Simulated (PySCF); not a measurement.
# C3H7B: property calculation

The run: property calculation of C3H7B, SMILES C=CBC. Method and program: B3LYP/aug-cc-pVDZ, RKS (PySCF 2.14.0).

The geometry comes from this level: PBE0-D4/def2-TZVP.

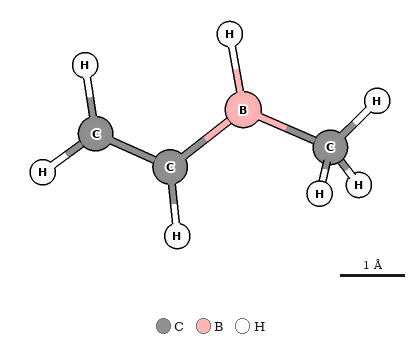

**Figure 1.** The structure (ball-and-stick view, seen at a tilt). Bond lengths as drawn: B–C 1.54 to 1.56 Å, B–H 1.20 Å, C–C 1.34 Å and C–H 1.09 to 1.10 Å.

Input file (run.py)
```python
import numpy
from pyscf import gto, scf, dft, lo

system = gto.Mole()
system.atom = '''
C   -1.811200   0.396800   0.970100
C   -0.942800  -0.124700   0.097600
B    0.556800   0.239600   0.148600
C    1.587000  -0.368900  -0.853000
H   -2.871700   0.158400   0.964800
H   -1.475800   1.092700   1.734300
H   -1.331100  -0.818800  -0.648500
H    0.894500   1.017600   1.001800
H    1.279900  -0.144300  -1.882900
H    2.618100  -0.040700  -0.722200
H    1.561700  -1.464800  -0.790200
'''
system.verbose = 4
system.basis = 'aug-cc-pvdz'
system.max_memory = 1860
system.spin = 0
system.build()

myscf = dft.RKS(system, xc='b3lyp')
myscf = myscf.density_fit(auxbasis='def2-universal-jkfit')
myscf.conv_tol = 1e-10
myscf.grids.level = 4
myscf.kernel()
if not myscf.converged:
    myscf = myscf.newton().run(myscf.mo_coeff, myscf.mo_occ)

e_tot = myscf.e_tot
print('E = %.10f Eh' % e_tot)
myscf.analyze()
quad = myscf.quad_moment()
occ = myscf.mo_coeff[:, myscf.mo_occ > 0]
iaos = lo.vec_lowdin(lo.iao.iao(system, occ), myscf.get_ovlp())
c = iaos.T @ myscf.get_ovlp() @ occ
pop_iao, q_iao = scf.hf.mulliken_pop(lo.iao.reference_mol(system), (c * myscf.mo_occ[myscf.mo_occ > 0]) @ c.T, numpy.eye(c.shape[0]), verbose=0)
print('IAO charges', numpy.round(q_iao, 4))
```

Run on 1 thread of Arm Neoverse V1, 24 GiB of memory available, shared host.

Launch command:
```bash
OMP_NUM_THREADS=1 python run.py
```

The program's output
```
PySCF version 2.14.0

[INPUT] num. atoms = 11
[INPUT] num. electrons = 30
[INPUT] charge = 0
[INPUT] spin (= nelec alpha-beta = 2S) = 0
[INPUT] symmetry False subgroup None
[INPUT] Mole.unit = angstrom
[INPUT] Symbol           X                Y                Z      unit          X                Y                Z       unit  Magmom
[INPUT]  1 C     -1.811200000000   0.396800000000   0.970100000000 AA   -3.422671956812   0.749843326227   1.833223313441 Bohr   0.0
[INPUT]  2 C     -0.942800000000  -0.124700000000   0.097600000000 AA   -1.781633790240  -0.235648847733   0.184437269758 Bohr   0.0
[INPUT]  3 B      0.556800000000   0.239600000000   0.148600000000 AA    1.052199506158   0.452778379446   0.280813302110 Bohr   0.0
[INPUT]  4 C      1.587000000000  -0.368900000000  -0.853000000000 AA    2.998995359685  -0.697119967352  -1.611936384254 Bohr   0.0
[INPUT]  5 H     -2.871700000000   0.158400000000   0.964800000000 AA   -5.426726511913   0.299332618131   1.823207764980 Bohr   0.0
[INPUT]  6 H     -1.475800000000   1.092700000000   1.734300000000 AA   -2.788857814633   2.064903736312   3.277352017833 Bohr   0.0
[INPUT]  7 H     -1.331100000000  -0.818800000000  -0.648500000000 AA   -2.515414444409  -1.547307750794  -1.225487391780 Bohr   0.0
[INPUT]  8 H      0.894500000000   1.017600000000   1.001800000000 AA    1.690360018423   1.922985304357   1.893127631589 Bohr   0.0
[INPUT]  9 H      1.279900000000  -0.144300000000  -1.882900000000 AA    2.418660466831  -0.272687479775  -3.558165319944 Bohr   0.0
[INPUT] 10 H      2.618100000000  -0.040700000000  -0.722200000000 AA    4.947491966724  -0.076911853270  -1.364760207161 Bohr   0.0
[INPUT] 11 H      1.561700000000  -1.464800000000  -0.790200000000 AA    2.951185288733  -2.768070827263  -1.493261583631 Bohr   0.0

nuclear repulsion = 98.7222506574016
number of shells = 67
number of NR pGTOs = 217
number of NR cGTOs = 155
basis = aug-cc-pvdz
ecp = {}

******** <class 'pyscf.df.df_jk.DFRKS'> ********
method = DFRKS
initial guess = minao
damping factor = 0
level_shift factor = 0
DIIS = <class 'pyscf.scf.diis.CDIIS'>
diis_start_cycle = 1
diis_space = 8
diis_damp = 0
SCF conv_tol = 1e-10
SCF conv_tol_grad = None
SCF max_cycles = 50
direct_scf = False
XC library pyscf.dft.libxc version 7.0.0
    S. Lehtola, C. Steigemann, M. J.T. Oliveira, and M. A.L. Marques.,  SoftwareX 7, 1–5 (2018)
XC functionals = b3lyp
    P. J. Stephens, F. J. Devlin, C. F. Chabalowski, and M. J. Frisch.,  J. Phys. Chem. 98, 11623 (1994)
radial grids:
    Treutler-Ahlrichs [JCP 102, 346 (1995); DOI:10.1063/1.469408] (M4) radial grids

becke partition: Becke, JCP 88, 2547 (1988); DOI:10.1063/1.454033
pruning grids: <function nwchem_prune>
grids dens level: 4
symmetrized grids: False
atomic radii adjust function: <function treutler_atomic_radii_adjust>
small_rho_cutoff = 0
Set gradient conv threshold to 1e-05
Initial guess from minao.
tot grids = 223888
******** <class 'pyscf.df.df.DF'> ********
auxbasis = def2-universal-jkfit
init E= -143.481451414029
  HOMO = -0.338883799627989  LUMO = -0.142809970577819  gap/eV = 5.33544
cycle= 1 E= -143.32241353027  delta_E= 0.159  |g|= 0.431  |ddm|= 8.18
  HOMO = -0.233877130207893  LUMO = -0.0220539537795035  gap/eV = 5.76400
cycle= 2 E= -143.298383912735  delta_E= 0.024  |g|= 0.517  |ddm|= 2.24
  HOMO = -0.291908839031033  LUMO = -0.0667362107432763  gap/eV = 6.12726
cycle= 3 E= -143.373358077107  delta_E= -0.075  |g|= 0.0864  |ddm|= 0.823
  HOMO = -0.295407056688277  LUMO = -0.0690115230733066  gap/eV = 6.16054
cycle= 4 E= -143.375273210716  delta_E= -0.00192  |g|= 0.0275  |ddm|= 0.156
  HOMO = -0.293571258082665  LUMO = -0.0679195918874149  gap/eV = 6.14029
cycle= 5 E= -143.375478183833  delta_E= -0.000205  |g|= 0.00292  |ddm|= 0.0578
  HOMO = -0.293447956820877  LUMO = -0.0676216418924072  gap/eV = 6.14505
cycle= 6 E= -143.375480958137  delta_E= -2.77e-06  |g|= 0.000837  |ddm|= 0.00951
  HOMO = -0.293550521212244  LUMO = -0.067716822038455  gap/eV = 6.14525
cycle= 7 E= -143.375481161038  delta_E= -2.03e-07  |g|= 0.000157  |ddm|= 0.00161
  HOMO = -0.293526109862835  LUMO = -0.0677017812162317  gap/eV = 6.14499
cycle= 8 E= -143.37548116742  delta_E= -6.38e-09  |g|= 5.42e-05  |ddm|= 0.000489
  HOMO = -0.293534710917388  LUMO = -0.0677043943426288  gap/eV = 6.14516
cycle= 9 E= -143.375481168178  delta_E= -7.58e-10  |g|= 1.53e-05  |ddm|= 0.000112
  HOMO = -0.293534086477307  LUMO = -0.0677054569485471  gap/eV = 6.14511
cycle= 10 E= -143.37548116825  delta_E= -7.2e-11  |g|= 1.67e-06  |ddm|= 3.21e-05
  HOMO = -0.293533839357004  LUMO = -0.0677050844178768  gap/eV = 6.14511
```

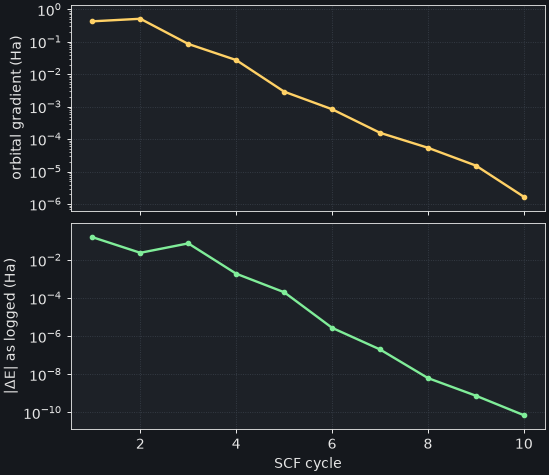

**Figure 2.** Convergence of the self-consistent field: orbital gradient and size of the energy change against the SCF cycle. The residual falls almost steadily, with no more than small rises.

```
Extra cycle  E= -143.375481168248  delta_E= 2.05e-12  |g|= 2.23e-06  |ddm|= 6.94e-06
converged SCF energy = -143.375481168248
E = -143.3754811682 Eh
**** SCF Summaries ****
Total Energy =                        -143.375481168247802
Nuclear Repulsion Energy =              98.722250657401631
One-electron Energy =                 -386.041836485720864
Two-electron Energy =                  143.944104660071417
Two-electron Coulomb Energy =          166.882205572334783
DFT Exchange-Correlation Energy =      -22.938100912263376
HOMO-LUMO gap [eV] =                     6.145113425064570
**** MO energy ****
MO #1   energy= -10.2052324185863  occ= 2
MO #2   energy= -10.1722970261127  occ= 2
MO #3   energy= -10.1557051653156  occ= 2
MO #4   energy= -6.74372505969751  occ= 2
MO #5   energy= -0.773677037480076 occ= 2
MO #6   energy= -0.698915644854706 occ= 2
MO #7   energy= -0.584003908560148 occ= 2
MO #8   energy= -0.495255489125515 occ= 2
MO #9   energy= -0.441972005363146 occ= 2
MO #10  energy= -0.419075292802311 occ= 2
MO #11  energy= -0.397571507949193 occ= 2
MO #12  energy= -0.382158925522302 occ= 2
MO #13  energy= -0.32382206115626  occ= 2
MO #14  energy= -0.312065551079158 occ= 2
MO #15  energy= -0.293533839357004 occ= 2
MO #16  energy= -0.0677050844178768 occ= 0
MO #17  energy= -0.00449758135597467 occ= 0
MO #18  energy= 0.00486147084972366 occ= 0
MO #19  energy= 0.0114338277104333 occ= 0
MO #20  energy= 0.0165173835922383 occ= 0
MO #21  energy= 0.0259512386999079 occ= 0
MO #22  energy= 0.0352647156619556 occ= 0
MO #23  energy= 0.0378485722425147 occ= 0
MO #24  energy= 0.0517500405902287 occ= 0
MO #25  energy= 0.0633764899002105 occ= 0
MO #26  energy= 0.0716465900372603 occ= 0
MO #27  energy= 0.0722555277177661 occ= 0
MO #28  energy= 0.0850809734214007 occ= 0
MO #29  energy= 0.0855590281075955 occ= 0
MO #30  energy= 0.100168965986369  occ= 0
MO #31  energy= 0.108285367816694  occ= 0
MO #32  energy= 0.11281325279636   occ= 0
MO #33  energy= 0.118829196575962  occ= 0
MO #34  energy= 0.119051320328433  occ= 0
MO #35  energy= 0.124764326673995  occ= 0
MO #36  energy= 0.127926381246827  occ= 0
MO #37  energy= 0.146247043790525  occ= 0
MO #38  energy= 0.157120417919721  occ= 0
MO #39  energy= 0.166428241387374  occ= 0
MO #40  energy= 0.167080112587439  occ= 0
MO #41  energy= 0.168387098561518  occ= 0
MO #42  energy= 0.171820216148135  occ= 0
MO #43  energy= 0.215387929993537  occ= 0
MO #44  energy= 0.217097065682319  occ= 0
MO #45  energy= 0.22422162857401   occ= 0
MO #46  energy= 0.233964678073117  occ= 0
MO #47  energy= 0.253633033417145  occ= 0
MO #48  energy= 0.269028303561212  occ= 0
MO #49  energy= 0.280772262765382  occ= 0
MO #50  energy= 0.299957380423205  occ= 0
MO #51  energy= 0.301937876133267  occ= 0
MO #52  energy= 0.320549885683846  occ= 0
MO #53  energy= 0.322469901608054  occ= 0
MO #54  energy= 0.325928662212144  occ= 0
MO #55  energy= 0.33934344677243   occ= 0
MO #56  energy= 0.341791767524105  occ= 0
MO #57  energy= 0.354757076305914  occ= 0
MO #58  energy= 0.367285534464554  occ= 0
MO #59  energy= 0.383313392306446  occ= 0
MO #60  energy= 0.395417539771742  occ= 0
MO #61  energy= 0.405626212467325  occ= 0
MO #62  energy= 0.408990336136533  occ= 0
MO #63  energy= 0.423418504714306  occ= 0
MO #64  energy= 0.425120309561205  occ= 0
MO #65  energy= 0.444192890555451  occ= 0
MO #66  energy= 0.449113407464338  occ= 0
MO #67  energy= 0.461378275750894  occ= 0
MO #68  energy= 0.471696808129586  occ= 0
MO #69  energy= 0.473242110280127  occ= 0
MO #70  energy= 0.479964652604235  occ= 0
MO #71  energy= 0.484360278693951  occ= 0
MO #72  energy= 0.508293151611091  occ= 0
MO #73  energy= 0.51878716308972   occ= 0
MO #74  energy= 0.521670121147075  occ= 0
MO #75  energy= 0.527800002937313  occ= 0
MO #76  energy= 0.529189887494574  occ= 0
MO #77  energy= 0.539560073709607  occ= 0
MO #78  energy= 0.545045894005395  occ= 0
MO #79  energy= 0.552313681294332  occ= 0
MO #80  energy= 0.581223227006709  occ= 0
MO #81  energy= 0.597786044471486  occ= 0
MO #82  energy= 0.601251401104998  occ= 0
MO #83  energy= 0.607175625296251  occ= 0
MO #84  energy= 0.641343860756661  occ= 0
MO #85  energy= 0.665609682684615  occ= 0
MO #86  energy= 0.673858616498584  occ= 0
MO #87  energy= 0.683914204851125  occ= 0
MO #88  energy= 0.688674110192885  occ= 0
MO #89  energy= 0.701550268623472  occ= 0
MO #90  energy= 0.716534089726965  occ= 0
MO #91  energy= 0.755015212991183  occ= 0
MO #92  energy= 0.756680063635434  occ= 0
MO #93  energy= 0.792174957743855  occ= 0
MO #94  energy= 0.80021831830966   occ= 0
MO #95  energy= 0.844730230572207  occ= 0
MO #96  energy= 0.885340640003162  occ= 0
MO #97  energy= 0.919056416075414  occ= 0
MO #98  energy= 0.947572956196384  occ= 0
MO #99  energy= 0.963784585498132  occ= 0
MO #100 energy= 0.972903827073263  occ= 0
MO #101 energy= 1.00455709367185   occ= 0
MO #102 energy= 1.05267256695758   occ= 0
MO #103 energy= 1.06537449597207   occ= 0
MO #104 energy= 1.10462848402781   occ= 0
MO #105 energy= 1.13284891653041   occ= 0
MO #106 energy= 1.15359056629343   occ= 0
MO #107 energy= 1.18446213452623   occ= 0
MO #108 energy= 1.22587132006062   occ= 0
MO #109 energy= 1.29226404139849   occ= 0
MO #110 energy= 1.34457543638039   occ= 0
MO #111 energy= 1.35622377792511   occ= 0
MO #112 energy= 1.38221028245605   occ= 0
MO #113 energy= 1.38841105936854   occ= 0
MO #114 energy= 1.42124831999942   occ= 0
MO #115 energy= 1.44359916902197   occ= 0
MO #116 energy= 1.50261338089204   occ= 0
MO #117 energy= 1.53398230718578   occ= 0
MO #118 energy= 1.54793940787739   occ= 0
MO #119 energy= 1.55711268338504   occ= 0
MO #120 energy= 1.62367646293488   occ= 0
MO #121 energy= 1.64617709217383   occ= 0
MO #122 energy= 1.68366945904951   occ= 0
MO #123 energy= 1.6934394149426    occ= 0
MO #124 energy= 1.71589060136048   occ= 0
MO #125 energy= 1.75512699624072   occ= 0
MO #126 energy= 1.79012338399049   occ= 0
MO #127 energy= 1.83240513266829   occ= 0
MO #128 energy= 1.84000661132795   occ= 0
MO #129 energy= 1.86235275031948   occ= 0
MO #130 energy= 1.87241644383433   occ= 0
MO #131 energy= 1.88383220800023   occ= 0
MO #132 energy= 1.89375720968742   occ= 0
MO #133 energy= 1.92281387531083   occ= 0
MO #134 energy= 1.94937941822129   occ= 0
MO #135 energy= 1.97304624922296   occ= 0
MO #136 energy= 1.98274142010843   occ= 0
MO #137 energy= 2.04072407614048   occ= 0
MO #138 energy= 2.08927105757152   occ= 0
MO #139 energy= 2.0992460483655    occ= 0
MO #140 energy= 2.145087799898     occ= 0
MO #141 energy= 2.17624342678214   occ= 0
MO #142 energy= 2.25388137628462   occ= 0
MO #143 energy= 2.27618068062649   occ= 0
MO #144 energy= 2.30637899689006   occ= 0
MO #145 energy= 2.34204716793608   occ= 0
MO #146 energy= 2.40463111054554   occ= 0
MO #147 energy= 2.47995472297807   occ= 0
MO #148 energy= 2.49852038583263   occ= 0
MO #149 energy= 2.52687601017745   occ= 0
MO #150 energy= 2.55730140226219   occ= 0
MO #151 energy= 2.58522338785062   occ= 0
MO #152 energy= 2.63025808643807   occ= 0
MO #153 energy= 2.88404460817918   occ= 0
MO #154 energy= 3.00060474591221   occ= 0
MO #155 energy= 3.19161118560284   occ= 0
 ** Mulliken pop on meta-lowdin orthogonal AOs  **
 ** Mulliken pop  **
pop of  0 C 1s            1.99989
pop of  0 C 2s            1.03419
pop of  0 C 3s            0.00447
pop of  0 C 4s            0.00038
pop of  0 C 2px           1.09171
pop of  0 C 2py           0.98282
pop of  0 C 2pz           1.01949
pop of  0 C 3px           0.00553
pop of  0 C 3py           0.00305
pop of  0 C 3pz           0.00389
pop of  0 C 4px           0.00058
pop of  0 C 4py           0.00061
pop of  0 C 4pz           0.00074
pop of  0 C 3dxy          0.00070
pop of  0 C 3dyz          0.00101
pop of  0 C 3dz^2         0.00045
pop of  0 C 3dxz          0.00111
pop of  0 C 3dx2-y2       0.00052
pop of  0 C 4dxy          0.00036
pop of  0 C 4dyz          0.00058
pop of  0 C 4dz^2         0.00047
pop of  0 C 4dxz          0.00029
pop of  0 C 4dx2-y2       0.00083
pop of  1 C 1s            1.99989
pop of  1 C 2s            1.00651
pop of  1 C 3s            0.00365
pop of  1 C 4s            0.00064
pop of  1 C 2px           1.13837
pop of  1 C 2py           1.00602
pop of  1 C 2pz           1.02137
pop of  1 C 3px           0.00397
pop of  1 C 3py           0.00283
pop of  1 C 3pz           0.00378
pop of  1 C 4px           0.00138
pop of  1 C 4py           0.00073
pop of  1 C 4pz           0.00107
pop of  1 C 3dxy          0.00060
pop of  1 C 3dyz          0.00093
pop of  1 C 3dz^2         0.00059
pop of  1 C 3dxz          0.00084
pop of  1 C 3dx2-y2       0.00074
pop of  1 C 4dxy          0.00050
pop of  1 C 4dyz          0.00044
pop of  1 C 4dz^2         0.00022
pop of  1 C 4dxz          0.00081
pop of  1 C 4dx2-y2       0.00050
pop of  2 B 1s            1.99970
pop of  2 B 2s            0.85659
pop of  2 B 3s            0.00329
pop of  2 B 4s            0.00074
pop of  2 B 2px           0.83011
pop of  2 B 2py           0.52494
pop of  2 B 2pz           0.64508
pop of  2 B 3px           0.00546
pop of  2 B 3py           0.00214
pop of  2 B 3pz           0.00275
pop of  2 B 4px           0.00086
pop of  2 B 4py           0.00032
pop of  2 B 4pz           0.00050
pop of  2 B 3dxy          0.00118
pop of  2 B 3dyz          0.00057
pop of  2 B 3dz^2         0.00076
pop of  2 B 3dxz          0.00105
pop of  2 B 3dx2-y2       0.00117
pop of  2 B 4dxy          0.00052
pop of  2 B 4dyz          0.00015
pop of  2 B 4dz^2         0.00031
pop of  2 B 4dxz          0.00061
pop of  2 B 4dx2-y2       0.00039
pop of  3 C 1s            1.99988
pop of  3 C 2s            1.02882
pop of  3 C 3s            0.00305
pop of  3 C 4s            0.00023
pop of  3 C 2px           1.14198
pop of  3 C 2py           1.11307
pop of  3 C 2pz           1.13647
pop of  3 C 3px           0.00294
pop of  3 C 3py           0.00240
pop of  3 C 3pz           0.00223
pop of  3 C 4px           0.00072
pop of  3 C 4py           0.00031
pop of  3 C 4pz           0.00051
pop of  3 C 3dxy          0.00021
pop of  3 C 3dyz          0.00011
pop of  3 C 3dz^2         0.00026
pop of  3 C 3dxz          0.00040
pop of  3 C 3dx2-y2       0.00042
pop of  3 C 4dxy          0.00034
pop of  3 C 4dyz          0.00032
pop of  3 C 4dz^2         0.00089
pop of  3 C 4dxz          0.00035
pop of  3 C 4dx2-y2       0.00117
pop of  4 H 1s            0.87832
pop of  4 H 2s            0.00396
pop of  4 H 3s            0.00219
pop of  4 H 2px           0.00146
pop of  4 H 2py           0.00054
pop of  4 H 2pz           0.00051
pop of  4 H 3px           0.00029
pop of  4 H 3py           0.00045
pop of  4 H 3pz           0.00071
pop of  5 H 1s            0.87547
pop of  5 H 2s            0.00364
pop of  5 H 3s            0.00228
pop of  5 H 2px           0.00048
pop of  5 H 2py           0.00092
pop of  5 H 2pz           0.00107
pop of  5 H 3px           0.00098
pop of  5 H 3py           0.00013
pop of  5 H 3pz           0.00025
pop of  6 H 1s            0.89175
pop of  6 H 2s            0.00340
pop of  6 H 3s            0.00266
pop of  6 H 2px           0.00051
pop of  6 H 2py           0.00083
pop of  6 H 2pz           0.00088
pop of  6 H 3px           0.00087
pop of  6 H 3py           0.00015
pop of  6 H 3pz           0.00034
pop of  7 H 1s            1.01277
pop of  7 H 2s            0.00278
pop of  7 H 3s            0.00203
pop of  7 H 2px           0.00065
pop of  7 H 2py           0.00035
pop of  7 H 2pz           0.00045
pop of  7 H 3px           0.00083
pop of  7 H 3py           0.00034
pop of  7 H 3pz           0.00053
pop of  8 H 1s            0.86695
pop of  8 H 2s            0.00359
pop of  8 H 3s            0.00151
pop of  8 H 2px           0.00016
pop of  8 H 2py           0.00013
pop of  8 H 2pz           0.00121
pop of  8 H 3px           0.00051
pop of  8 H 3py           0.00027
pop of  8 H 3pz           0.00006
pop of  9 H 1s            0.88192
pop of  9 H 2s            0.00357
pop of  9 H 3s            0.00150
pop of  9 H 2px           0.00116
pop of  9 H 2py           0.00014
pop of  9 H 2pz           0.00005
pop of  9 H 3px           0.00010
pop of  9 H 3py           0.00035
pop of  9 H 3pz           0.00042
pop of  10 H 1s           0.86693
pop of  10 H 2s           0.00359
pop of  10 H 3s           0.00151
pop of  10 H 2px          0.00015
pop of  10 H 2py          0.00124
pop of  10 H 2pz          0.00010
pop of  10 H 3px          0.00054
pop of  10 H 3py          0.00003
pop of  10 H 3pz          0.00027
 ** Mulliken atomic charges  **
charge of    0C =     -0.15366
charge of    1C =     -0.19637
charge of    2B =      0.12080
charge of    3C =     -0.43707
charge of    4H =      0.11158
charge of    5H =      0.11478
charge of    6H =      0.09862
charge of    7H =     -0.02073
charge of    8H =      0.12562
charge of    9H =      0.11079
charge of   10H =      0.12564
Dipole moment(X, Y, Z, Debye): -0.68714, -0.27490, -0.14545
Traceless quadrupole moment (Debye*A):

IAO charges [-0.2215 -0.2702  0.178  -0.5737  0.1486  0.1498  0.1365 -0.0126  0.1596
  0.1458  0.1596]
```

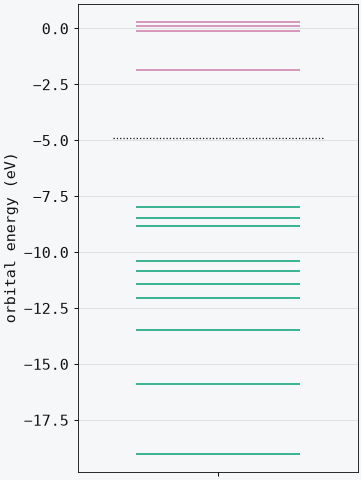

**Figure 3.** Orbital energies near the frontier; the dotted line parts filled from empty levels, and levels within 0.02 eV of each other stand side by side. Highest filled −7.99 eV, lowest empty −1.84 eV, 6.15 eV apart.

Results in brief

```json
{"quantity": "outcome", "value": "converged"}
{"quantity": "total energy", "value": "−143.375481 hartree"}
{"quantity": "basis functions", "value": "155"}
{"quantity": "HOMO", "value": "−7.99 eV"}
{"quantity": "LUMO", "value": "−1.84 eV"}
{"quantity": "dipole moment", "value": "0.75 D"}
{"quantity": "wall time", "value": "30 s"}
{"quantity": "peak memory", "value": "0.58 GiB"}
```
